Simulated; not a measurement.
# Work function of Pd(110): what the settings cost and change

Aim: the work function of Pd(110) across levels of theory at one geometry.

Program: an electronic-structure code. Level of theory: plane-wave DFT, PBE, built-in PAW, in the first sound run; inputs show where later runs differ. Results are calculated unless marked as measured.

**What experiment says.**

For Pd (clean (110) face, a compiled value), “Anisotropic work function of elemental crystals” (2019, arxiv:1902.07811) quotes earlier work: work function (clean (110) face, a compiled value) 5.07 eV.

## Step 1: Set-up

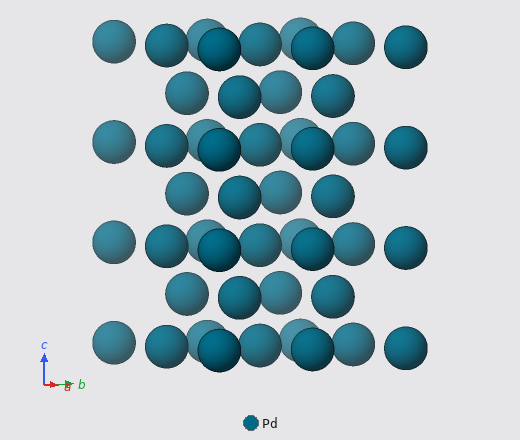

The starting structure, seen from the side, with the c axis up (palladium blue). 2×2×1 cells are drawn. Some periodic images of atoms are drawn too.

The cell holds 7 atoms: 7 Pd. Cell: a = 3.890 Å, b = 2.751 Å, c = 26.252 Å, α = 90.0°, β = 90.0°, γ = 90.0°. Vacuum lies along c.

As a file:

```cif
data_structure
_symmetry_space_group_name_H-M 'P 1'
_symmetry_Int_Tables_number 1
_cell_length_a 3.8900
_cell_length_b 2.7506
_cell_length_c 26.2519
_cell_angle_alpha 90.000
_cell_angle_beta 90.000
_cell_angle_gamma 90.000
_cell_volume 280.90
loop_
_atom_site_label
_atom_site_type_symbol
_atom_site_fract_x
_atom_site_fract_y
_atom_site_fract_z
_atom_site_occupancy
Pd1 Pd 0.00000 0.00000 0.34283 1
Pd2 Pd 0.50000 0.50000 0.39522 1
Pd3 Pd 0.00000 0.00000 0.44761 1
Pd4 Pd 0.50000 0.50000 0.50000 1
Pd5 Pd 0.00000 0.00000 0.55239 1
Pd6 Pd 0.50000 0.50000 0.60478 1
Pd7 Pd 0.00000 0.00000 0.65717 1
```

## Step 2: Run, setting PBE, built-in PAW (420 eV)

A work function rests on the faint tail of the density, so the SCF threshold is tight. PBE on the default files comes first; the next runs keep the geometry and change functional or files, each at the cutoff that its files recommend; a relaxation and, for heavy metals, spin-orbit coupling close the ladder.

input.yaml

```yaml
crystal:
  lattice:
    - [3.89, 0.0, 0.0]
    - [0.0, 2.7506453788, 0.0]
    - [0.0, 0.0, 26.2519361364]
  atoms:
    - { symbol: Pd, position: [0.0, 0.0, 0.3428318564] }
    - { symbol: Pd, position: [0.5, 0.5, 0.3952212376] }
    - { symbol: Pd, position: [0.0, 0.0, 0.4476106188] }
    - { symbol: Pd, position: [0.5, 0.5, 0.5] }
    - { symbol: Pd, position: [0.0, 0.0, 0.5523893812] }
    - { symbol: Pd, position: [0.5, 0.5, 0.6047787624] }
    - { symbol: Pd, position: [0.0, 0.0, 0.6571681436] }
kpoints:
  mp_grid: { grid: [11, 15, 1] }
hamiltonian:
  xc: pbe
scf:
  occupations: { method: fermi_dirac, width: 0.1 }
  convergence: { dr2_threshold: 1.0e-09 }
efield:
  axis: 3
  dipole_correction: true
  ramp_position: 0.97
  ramp_width: 0.06
output:
  write_potential: true
  write_density: true
  volumetric_format: npy
  elf: true
```

Command:

```sh
dft run input.yaml --threads 4 --pin off --max-ram 6144MiB --backend cpu --events-out ev --progress --plain --runs-dir out
```

Numbers of over 12 decimals in the logs are rounded to 6 here.

The log of the run:

```text
Engine: dft, aarch64-unknown-linux-gnu
Pseudopotentials: kind: paw
Pseudopotential: Pd, paw, valence charge 18, recommended cutoff 420 eV (normal), Pd.paw
Functional definition: PBE
  parameter kappa = 0.804
  parameter beta = 0.066725
  exchange = pbe_x(kappa = kappa, mu = beta*pi^2/3)
  correlation = pbe_c(beta = beta)
Crystal: 7 atoms, lattice volume = 280.896 Å³
Basis set: ecut = 420 eV, 5495 PW (Γ)
Bands: 76, of which v1, the nominal top of the filled ones, is band 63 counted from 1 (62 counted from 0)
Symmetry: 4 space group operations
k-points: 48 of 165
Non-local potential: Pd, projectors of the file, l = 0: 2, l = 1: 2, l = 2: 2, l = 3: 1
PAW form: soft (Blöchl's): semilocal exchange-correlation on the pseudo side does not see the compensation charge
PAW one-centre angular grid: Pd, 590 points (default); XC on 64 Gauss nodes
Initial density: superposition of atomic densities (neutral atoms: chi_scale 0, normalization atom), corrected by the library's trained network
Initial wavefunctions: pseudopotential atomic-orbital guess
Functional: x = pbe(κ = 0.804, μ = 0.219515), c = pbe(β = 0.066725)
SCF iter   1: F=—  HF=-48808.023870 eV  |F-HF|=—  |Δ(HF+E_count)|=         —  Δρ=1.03e-2  dr2=2.39e0  ethr=1.77e-3  p=0.000 e·Å  D=2.63e-14 V/Å  ΔV_dip=-0.00 eV  dr2_dipole=2.24e-7  V_vac-E_F(+/−)=4.52/4.52 eV  ⟨swp⟩=7.4  Hψ=15110  notcnv=0  defer=71
efield: sawtooth ramp at fractional position 0.9700 (set: `efield.ramp_position`, or a place that a band, a saddle search or an elastic batch's reference lends), width 0.0600; the density the first Hamiltonian is built on has a dipole p = 0.000 e·Å; the dipole correction subtracts the counter field D = 2.63e-14 V/Å, which shifts the + side's vacuum level by -0.00 eV against the − side's; the planar-averaged density in the ramp window peaks in size at 1.4e-6 e/Å³
preconditioner: auto → LDOS  [metal: Δε(μ)=0.014 eV  Ē_g=6.865 eV  σ=0.100 eV  W_gap=0.03  n_scr=58 (ndim 8)  ℏωp=18.5 eV  f_vac=0.582  D(μ)=14.33/eV (n_scr^D=136)  β→1.0]
SCF iter   2: F=—  HF=-48807.980713 eV  |F-HF|=—  |Δ(HF+E_count)|=   4.32e-2  Δρ=5.88e-3  dr2=1.80e-1  ethr=1.77e-3  p=0.000 e·Å  D=1.33e-5 V/Å  ΔV_dip=-0.00 eV  dr2_dipole=1.46e-7  V_vac-E_F(+/−)=4.87/4.87 eV  ⟨swp⟩=2.2  Hψ=4485  notcnv=0  defer=146
SCF iter   3: F=—  HF=-48807.975880 eV  |F-HF|=—  |Δ(HF+E_count)|=   4.83e-3  Δρ=2.07e-3  dr2=9.69e-2  ethr=1.43e-4  p=0.000 e·Å  D=5.29e-7 V/Å  ΔV_dip=-0.00 eV  dr2_dipole=3.14e-8  V_vac-E_F(+/−)=4.79/4.79 eV  ⟨swp⟩=2.0  Hψ=5571  notcnv=0  defer=151
SCF iter   4: F=—  HF=-48807.971946 eV  |F-HF|=—  |Δ(HF+E_count)|=   3.93e-3  Δρ=8.54e-4  dr2=2.50e-3  ethr=7.69e-5  p=-0.000 e·Å  D=-8.51e-8 V/Å  ΔV_dip=0.00 eV  dr2_dipole=2.60e-9  V_vac-E_F(+/−)=4.84/4.84 eV  ⟨swp⟩=2.4  Hψ=4729  notcnv=0  defer=151
SCF iter   5: F=—  HF=-48807.972164 eV  |F-HF|=—  |Δ(HF+E_count)|=   2.18e-4  Δρ=3.25e-4  dr2=4.37e-4  ethr=1.99e-6  p=-0.000 e·Å  D=-8.33e-8 V/Å  ΔV_dip=0.00 eV  dr2_dipole=4.68e-10  V_vac-E_F(+/−)=4.84/4.84 eV  ⟨swp⟩=2.6  Hψ=5513  notcnv=0  defer=151
SCF iter   6: F=—  HF=-48807.972266 eV  |F-HF|=—  |Δ(HF+E_count)|=   1.02e-4  Δρ=1.62e-4  dr2=1.29e-4  ethr=3.47e-7  p=-0.000 e·Å  D=-1.58e-8 V/Å  ΔV_dip=0.00 eV  dr2_dipole=4.99e-11  V_vac-E_F(+/−)=4.84/4.84 eV  ⟨swp⟩=1.7  Hψ=3746  notcnv=0  defer=151
SCF iter   7: F=—  HF=-48807.972266 eV  |F-HF|=—  |Δ(HF+E_count)|=   6.10e-7  Δρ=6.02e-5  dr2=2.07e-5  ethr=1.02e-7  p=-0.000 e·Å  D=-1.33e-7 V/Å  ΔV_dip=0.00 eV  dr2_dipole=1.65e-12  V_vac-E_F(+/−)=4.84/4.84 eV  ⟨swp⟩=1.5  Hψ=3957  notcnv=0  defer=151
SCF iter   8: F=—  HF=-48807.972274 eV  |F-HF|=—  |Δ(HF+E_count)|=   8.00e-6  Δρ=2.18e-5  dr2=1.59e-6  ethr=1.64e-8  p=0.000 e·Å  D=9.51e-9 V/Å  ΔV_dip=-0.00 eV  dr2_dipole=5.34e-12  V_vac-E_F(+/−)=4.84/4.84 eV  ⟨swp⟩=2.3  Hψ=5091  notcnv=0  defer=151
SCF iter   9: F=—  HF=-48807.971933 eV  |F-HF|=—  |Δ(HF+E_count)|=   3.41e-4  Δρ=5.50e-6  dr2=2.35e-7  ethr=1.26e-9  p=-0.000 e·Å  D=-2.02e-8 V/Å  ΔV_dip=0.00 eV  dr2_dipole=1.96e-13  V_vac-E_F(+/−)=4.84/4.84 eV  ⟨swp⟩=3.0  Hψ=7203  notcnv=0  defer=144
SCF iter  10: F=—  HF=-48807.971933 eV  |F-HF|=—  |Δ(HF+E_count)|=   2.59e-8  Δρ=2.56e-6  dr2=2.18e-8  ethr=1.86e-10  p=-0.000 e·Å  D=-3.75e-10 V/Å  ΔV_dip=0.00 eV  dr2_dipole=8.78e-14  V_vac-E_F(+/−)=4.84/4.84 eV  ⟨swp⟩=2.5  Hψ=5795  notcnv=0  defer=144
SCF iter  11: F=—  HF=-48807.971933 eV  |F-HF|=—  |Δ(HF+E_count)|=   3.28e-8  Δρ=6.94e-7  dr2=1.86e-9  ethr=1.73e-11  p=0.000 e·Å  D=6.59e-10 V/Å  ΔV_dip=-0.00 eV  dr2_dipole=9.96e-16  V_vac-E_F(+/−)=4.84/4.84 eV  ⟨swp⟩=2.0  Hψ=5240  notcnv=0  defer=144
SCF iter  12: F=-48807.971933 eV  HF=-48807.971933 eV  |F-HF|=1.25e-9  |Δ(HF+E_count)|=   1.35e-8  Δρ=2.30e-7  dr2=2.22e-10  ethr=1.00e-12  p=0.000 e·Å  D=1.34e-9 V/Å  ΔV_dip=-0.00 eV  dr2_dipole=1.66e-15  V_vac-E_F(+/−)=4.84/4.84 eV  ⟨swp⟩=13.5  Hψ=11994  notcnv=0
SCF 1 converged in 12 iterations: F = -48807.971933 eV  dr2 = 2.22e-10
  greatest PAW one-centre occupation: 0.999 electrons in one spin orbital (limit 2), on the Pd atom at site 6 (counted from 0), in its partial waves of l = 0
WARN: The output density's exchange-correlation potential varies sharply where the density is thin. Do not read a vacuum level from v_tot or v_xc, or from such a field of the output density. On a cell that repeats whose density bears no net charge and no dipole along the vacuum's axis use v_es (v_loc + v_h of the components); under efield.dipole_correction with no amplitude use v_es + v_field, which holds any externa [...]
SCF converged after 12 iterations
Free energy (F): -48807.971933 eV
Harris-Foulkes:  -48807.971933 eV  (|F-HF|=1.25e-9)
Internal energy: -48807.493247 eV  (E = F + TS)
E sigma→0 (E₀):  -48807.732590 eV
Entropy (-TS):   -0.478686 eV (-68.384 meV/atom)
Fermi energy:    4.224308 eV
Dipole field:    D = 0.000000 V/Å  (p = 0.000000 e·Å, saw-weighted, corrected)
Work function:   Φ+ = 4.8363 eV   Φ− = 4.8363 eV
Levels:          The Fermi level and band energies are counted from a zero that moves with the ramp; work functions are not
--- Per-component energies (eV) ---
  E_band       = -2892.893062
  E_kinetic    = 3595.945672
  E_local      = -249203.721244  (includes V_loc(G=0)·N_el)
  E_nonlocal   = 1523.000064
  E_hartree    = 122489.006719
  E_xc         = -1177.702685
  E_vxc        = -1477.024684  (∫ρ·V_xc dr)
  E_paw        = -26253.643262  (= ΣΔE_a)
  E_vpaw       = -2309.107937  (= ΣTr[D̂ρ^β])
  E_aug_tail   = 0.001587  (compensation charges beyond the density's cutoff)
  E_efield     = 0.000000  (sawtooth field / dipole correction)
  E_vefield    = 0.000000  (∫n·V_field dr)
  E_ewald      = 100219.619903
  E_smearing   = -0.478686  (= −TS)
  E_closure    = -0.000000  (closes the sum)
  Σ components = -48807.971933   (vs F -48807.971933, Δ=0.00e0)
--- Band table (eV; the first three rows and the last of 48) ---
  k-point 0: bands = [... 59 lower, 3.7888, 3.8234, 3.8493, 4.0933, 4.1030, 4.2762, 4.4648, 4.8765, ... 9 higher]
  k-point 1: bands = [... 59 lower, 3.6694, 3.9264, 3.9379, 3.9452, 4.0175, 4.3164, 4.3945, 4.9441, ... 9 higher]
  k-point 2: bands = [... 59 lower, 3.5033, 3.8340, 3.8714, 3.8764, 4.0338, 4.2578, 4.4700, 5.1344, ... 9 higher]
  k-point 47: bands = [... 59 lower, 4.1935, 4.2263, 4.3296, 4.3674, 5.9576, 6.4203, 7.8318, 8.3484, ... 9 higher]
```

Wall time 86 s (4 threads of Arm Neoverse N1, shared host); peak memory 1.4 GiB; 4.9 min of CPU time.

The column dr2 measures how far the density is from self-consistency, as an energy; F and HF (Harris–Foulkes) agree once it is small.

This step gave:

- energy at zero smearing: -48807.7326 eV
- work function, upper face: 4.836 eV

Running mean over 1.375 Å of the planar mean; the ramp of the sawtooth is left out. The electron's electrostatic potential energy less the Fermi level by z:

```
z (Å)  electron's electrostatic potential energy less the Fermi level (eV)
    4                                                                 4.84
    6                                                                 4.82
    8                                                                0.986
   10                                                                -8.41
   12                                                                -8.67
   14                                                                -8.67
   16                                                                -8.49
   18                                                                -1.38
   20                                                                 4.80
   22                                                                 4.84
```

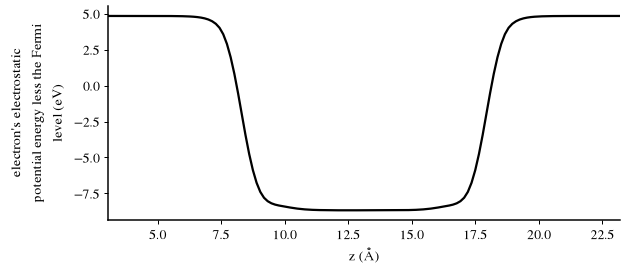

Electron's electrostatic potential energy less the Fermi level, plotted against z.

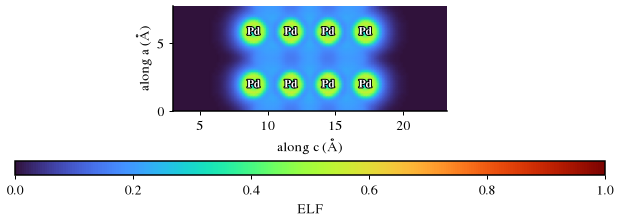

ELF in the ca plane at fractional y = 0.000, with atoms of Pd within 0.2 Å of it. It is the smooth field of the valence electrons, not physical close to the nuclei. The map starts off the cell's origin, so that atoms lie inside it. The far vacuum is left out of the map.

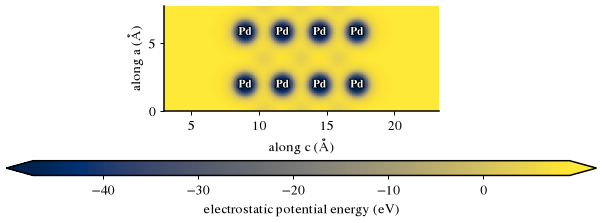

Electrostatic potential energy in the ca plane at fractional y = 0.000, with atoms of Pd within 0.2 Å of it. With pseudopotentials it is smooth inside the atoms' cores, unlike the true potential. The map starts off the cell's origin, so that atoms lie inside it. The far vacuum is left out of the map.

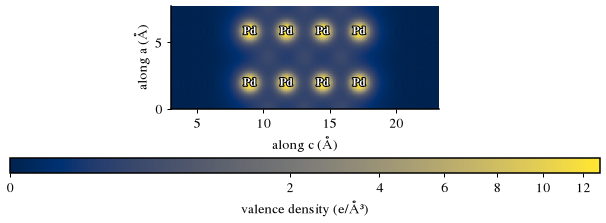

Valence density in the ca plane at fractional y = 0.000, with atoms of Pd within 0.2 Å of it. It is the smooth field of the valence electrons, not physical close to the nuclei. The map starts off the cell's origin, so that atoms lie inside it. The colour scale is stretched toward low values. The far vacuum is left out of the map.

The work function is 4.836 eV.

## Step 3: Slab

This step: plane-wave DFT, LDA, built-in PAW.

input.yaml, as its differences from that of step 2:

```diff
@@ -16,3 +16,3 @@
 hamiltonian:
-  xc: pbe
+  xc: lda
 scf:
@@ -29,2 +29 @@
   volumetric_format: npy
-  elf: true
```

The log of the run:

```text
[...]
Crystal: 7 atoms, lattice volume = 280.896 Å³
Basis set: ecut = 420 eV, 5495 PW (Γ)
Bands: 76, of which v1, the nominal top of the filled ones, is band 63 counted from 1 (62 counted from 0)
Symmetry: 4 space group operations
k-points: 48 of 165
[...]
k-point 0: bands = [... 59 lower, 3.4191, 3.4361, 3.4580, 3.7169, 3.7259, 3.8924, 4.0823, 4.4687, ... 9 higher]
  k-point 1: bands = [... 59 lower, 3.2918, 3.5392, 3.5537, 3.5589, 3.6487, 3.9313, 4.0114, 4.5347, ... 9 higher]
  k-point 2: bands = [... 59 lower, 3.1227, 3.4622, 3.4824, 3.4900, 3.6495, 3.8736, 4.0872, 4.7198, ... 9 higher]
  k-point 47: bands = [... 59 lower, 3.8114, 3.8413, 3.9492, 3.9824, 5.5040, 5.9712, 7.3824, 7.8998, ... 9 higher]
[key lines of the parts left out:]
SCF converged after 13 iterations
Free energy (F): -47909.125293 eV
Fermi energy:    3.840028 eV
Dipole field:    D = 0.000000 V/Å  (p = 0.000000 e·Å, saw-weighted, corrected)
Work function:   Φ+ = 5.2357 eV   Φ− = 5.2357 eV
```

Run time: 88 s. Hardware: 4 threads; peak memory 1.4 GiB; 5 min of CPU time.

The work function is 5.236 eV, +0.399 eV from the run “PBE, built-in PAW (420 eV)”, at 1.0 times its CPU time.

## Step 4: Slab

This step: plane-wave DFT, PBEsol, built-in PAW.

input.yaml, as its differences from that of step 3:

```diff
@@ -16,3 +16,3 @@
 hamiltonian:
-  xc: lda
+  xc: pbesol
 scf:
```

The log of the run:

```text
[...]
Crystal: 7 atoms, lattice volume = 280.896 Å³
Basis set: ecut = 420 eV, 5495 PW (Γ)
Bands: 76, of which v1, the nominal top of the filled ones, is band 63 counted from 1 (62 counted from 0)
Symmetry: 4 space group operations
k-points: 48 of 165
[...]
k-point 0: bands = [... 59 lower, 3.6692, 3.6954, 3.7252, 3.9752, 3.9772, 4.1506, 4.3404, 4.7481, ... 9 higher]
  k-point 1: bands = [... 59 lower, 3.5473, 3.7979, 3.8151, 3.8173, 3.9003, 4.1898, 4.2695, 4.8142, ... 9 higher]
  k-point 2: bands = [... 59 lower, 3.3786, 3.7144, 3.7408, 3.7488, 3.9100, 4.1321, 4.3454, 4.9999, ... 9 higher]
  k-point 47: bands = [... 59 lower, 4.0693, 4.1003, 4.2064, 4.2414, 5.7546, 6.2199, 7.6415, 8.1562, ... 9 higher]
[key lines of the parts left out:]
SCF converged after 13 iterations
Free energy (F): -48344.010968 eV
Fermi energy:    4.098053 eV
Dipole field:    D = 0.000000 V/Å  (p = 0.000000 e·Å, saw-weighted, corrected)
Work function:   Φ+ = 4.9401 eV   Φ− = 4.9401 eV
```

It took 89 s on 4 threads; peak memory 1.4 GiB.

The work function is 4.940 eV, +0.104 eV from the run “PBE, built-in PAW (420 eV)”, at 1.0 times its CPU time.

## Step 5: Run

This step: plane-wave DFT, RPBE, built-in PAW.

input.yaml, as its differences from that of step 4:

```diff
@@ -16,3 +16,3 @@
 hamiltonian:
-  xc: pbesol
+  xc: rpbe
 scf:
```

The log of the run:

```text
[...]
Crystal: 7 atoms, lattice volume = 280.896 Å³
Basis set: ecut = 420 eV, 5495 PW (Γ)
Bands: 76, of which v1, the nominal top of the filled ones, is band 63 counted from 1 (62 counted from 0)
Symmetry: 4 space group operations
k-points: 48 of 165
[...]
k-point 0: bands = [... 59 lower, 3.9389, 3.9787, 4.0129, 4.2438, 4.2586, 4.4304, 4.6190, 5.0491, ... 9 higher]
  k-point 1: bands = [... 59 lower, 3.8245, 4.0817, 4.0970, 4.1009, 4.1685, 4.4717, 4.5487, 5.1172, ... 9 higher]
  k-point 2: bands = [... 59 lower, 3.6603, 3.9860, 4.0277, 4.0319, 4.1923, 4.4125, 4.6242, 5.3098, ... 9 higher]
  k-point 47: bands = [... 59 lower, 4.3480, 4.3814, 4.4835, 4.5222, 6.1448, 6.6063, 8.0178, 8.5360, ... 9 higher]
[key lines of the parts left out:]
SCF converged after 11 iterations
Free energy (F): -48862.281398 eV
Fermi energy:    4.380195 eV
Dipole field:    D = 0.000000 V/Å  (p = 0.000001 e·Å, saw-weighted, corrected)
Work function:   Φ+ = 4.6516 eV   Φ− = 4.6516 eV
```

Run time: 78 s. Hardware: 4 threads; peak memory 1.4 GiB; 4.5 min of CPU time.

The work function is 4.652 eV, -0.185 eV from the run “PBE, built-in PAW (420 eV)”, at 0.91 times its CPU time.

## Step 6: Slab

This step: plane-wave DFT, r2SCAN, built-in PAW.

input.yaml, as its differences from that of step 5:

```diff
@@ -16,3 +16,3 @@
 hamiltonian:
-  xc: rpbe
+  xc: r2scan
 scf:
```

The log of the run:

```text
[...]
Crystal: 7 atoms, lattice volume = 280.896 Å³
Basis set: ecut = 500 eV, 7047 PW (Γ), exchange–correlation on 120×96×768 points (64 copies of the dense FFT grid, shifted against one another)
Bands: 76, of which v1, the nominal top of the filled ones, is band 63 counted from 1 (62 counted from 0)
Symmetry: 4 space group operations
k-points: 48 of 165
[...]
k-point 0: bands = [... 59 lower, 3.6478, 3.7294, 3.7862, 3.9635, 4.0267, 4.1982, 4.3937, 4.9125, ... 9 higher]
  k-point 1: bands = [... 59 lower, 3.5440, 3.8381, 3.8581, 3.8623, 3.8873, 4.2453, 4.3215, 4.9843, ... 9 higher]
  k-point 2: bands = [... 59 lower, 3.3797, 3.7024, 3.7893, 3.7894, 3.9534, 4.1812, 4.3998, 5.1884, ... 9 higher]
  k-point 47: bands = [... 59 lower, 4.1053, 4.1472, 4.2472, 4.2981, 6.1747, 6.6509, 8.0694, 8.6099, ... 9 higher]
[key lines of the parts left out:]
SCF converged after 18 iterations
Free energy (F): -48897.916398 eV
Fermi energy:    4.142489 eV
Dipole field:    D = 0.000001 V/Å  (p = 0.000001 e·Å, saw-weighted, corrected)
Work function:   Φ+ = 4.8303 eV   Φ− = 4.8303 eV
```

Wall time 4 min (4 threads); peak memory 2 GiB; 14 min of CPU time.

The work function is 4.830 eV, -0.006 eV from the run “PBE, built-in PAW (420 eV)”, at 2.9 times its CPU time.

## Step 7: Slab

This step: plane-wave DFT, PBE, JTH PAW.

input.yaml, as its differences from that of step 6:

```diff
@@ -16,3 +16,4 @@
 hamiltonian:
-  xc: r2scan
+  xc: pbe
+  pseudopotentials: { kind: paw, source: jth }
 scf:
```

The log of the run:

```text
[...]
k-point 0: bands = [... 59 lower, 5.3946, 5.4249, 5.4561, 5.6984, 5.7104, 5.8772, 6.0661, 6.4834, ... 9 higher]
  k-point 1: bands = [... 59 lower, 5.2753, 5.5287, 5.5447, 5.5517, 5.6228, 5.9199, 5.9968, 6.5512, ... 9 higher]
  k-point 2: bands = [... 59 lower, 5.1088, 5.4398, 5.4760, 5.4830, 5.6408, 5.8619, 6.0722, 6.7424, ... 9 higher]
  k-point 47: bands = [... 59 lower, 5.7953, 5.8268, 5.9332, 5.9699, 7.6045, 8.0668, 9.4650, 9.9833, ... 9 higher]
[key lines of the parts left out:]
SCF converged after 13 iterations
Free energy (F): -48763.406676 eV
Fermi energy:    5.828929 eV
Dipole field:    D = -0.000001 V/Å  (p = -0.000002 e·Å, saw-weighted, corrected)
Work function:   Φ+ = 4.8357 eV   Φ− = 4.8356 eV
```

Wall time 6.5 min (4 threads); peak memory 4.9 GiB.

The work function is 4.836 eV, -0.001 eV from the run “PBE, built-in PAW (420 eV)”, at 4.8 times its CPU time.

## Step 8: Run

This step: plane-wave DFT, PBE, norm-conserving.

input.yaml, as its differences from that of step 7:

```diff
@@ -17,3 +17,3 @@
   xc: pbe
-  pseudopotentials: { kind: paw, source: jth }
+  pseudopotentials: { kind: nc }
 scf:
```

The log of the run:

```text
[...]
Crystal: 7 atoms, lattice volume = 280.896 Å³
Basis set: ecut = 1115.666836 eV, 23789 PW (Γ)
Bands: 76, of which v1, the nominal top of the filled ones, is band 63 counted from 1 (62 counted from 0)
Symmetry: 4 space group operations
k-points: 48 of 165
[...]
k-point 0: bands = [... 59 lower, 3.7921, 3.8242, 3.8516, 4.0965, 4.1047, 4.2768, 4.4655, 4.8778, ... 9 higher]
  k-point 1: bands = [... 59 lower, 3.6723, 3.9272, 3.9405, 3.9469, 4.0207, 4.3173, 4.3953, 4.9453, ... 9 higher]
  k-point 2: bands = [... 59 lower, 3.5061, 3.8371, 3.8724, 3.8783, 4.0364, 4.2590, 4.4708, 5.1355, ... 9 higher]
  k-point 47: bands = [... 59 lower, 4.1946, 4.2267, 4.3310, 4.3680, 5.9587, 6.4213, 7.8327, 8.3488, ... 9 higher]
[key lines of the parts left out:]
SCF converged after 11 iterations
Free energy (F): -25797.975667 eV
Fermi energy:    4.225919 eV
Dipole field:    D = 0.000000 V/Å  (p = 0.000000 e·Å, saw-weighted, corrected)
Work function:   Φ+ = 4.8372 eV   Φ− = 4.8372 eV
```

It took 5.9 min on 4 threads; peak memory 4.4 GiB.

The work function is 4.837 eV, +0.001 eV from the run “PBE, built-in PAW (420 eV)”, at 4.4 times its CPU time.

(Part 1 of 2 ends here.)

[Logs are printed without paths, hosts, clocks, repeated set-up lines and the standing remarks that a program may print on its own settings, such as how far it seeks lower states.]

[Hosts, paths, dates, database ids (printed as entryN), source tags and the programs' standing remarks are cut or masked in the printed files.]

[Maps of the electrostatic potential energy from the program leave out the sawtooth potential of an applied field or a dipole correction, so their vacuum need not be flat; planar profiles and work functions include it.]
